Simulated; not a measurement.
# SrN₂: crystal structure

SrN₂ in the tetragonal space group I4/mmm; a = 3.770 Å and c = 6.214 Å. The picture shows the structure after relaxing cell and atoms with PBEsol.

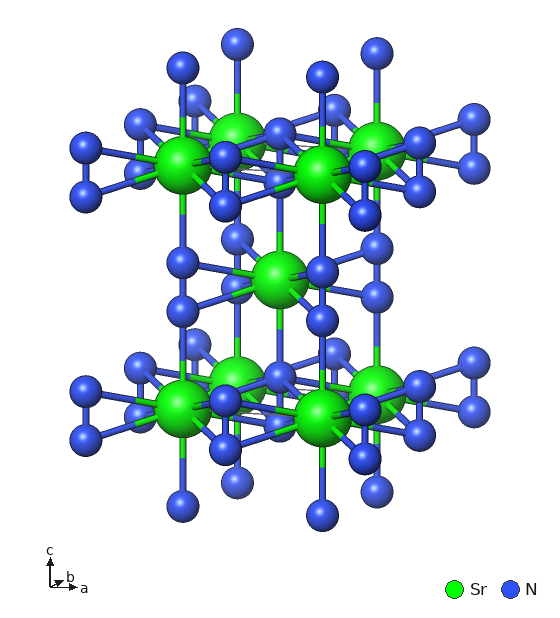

Atoms beyond the cell are drawn where they complete the neighbours of those inside.

## Questions

1. How many N atoms surround each Sr, and how far away?
2. And seen from N: to which atoms is it bound?

## Answers

1. Ten N, two at 2.49 Å and eight at 2.74 Å.
2. To one N and five Sr.

The run says nothing on whether this crystal structure is the stable one.

Run time: 14 s on 4 threads of Arm Neoverse V2, shared host (cell relaxation, PBEsol, SrN2, 3 atoms, k-mesh 14×14×14, cutoff 420 eV).
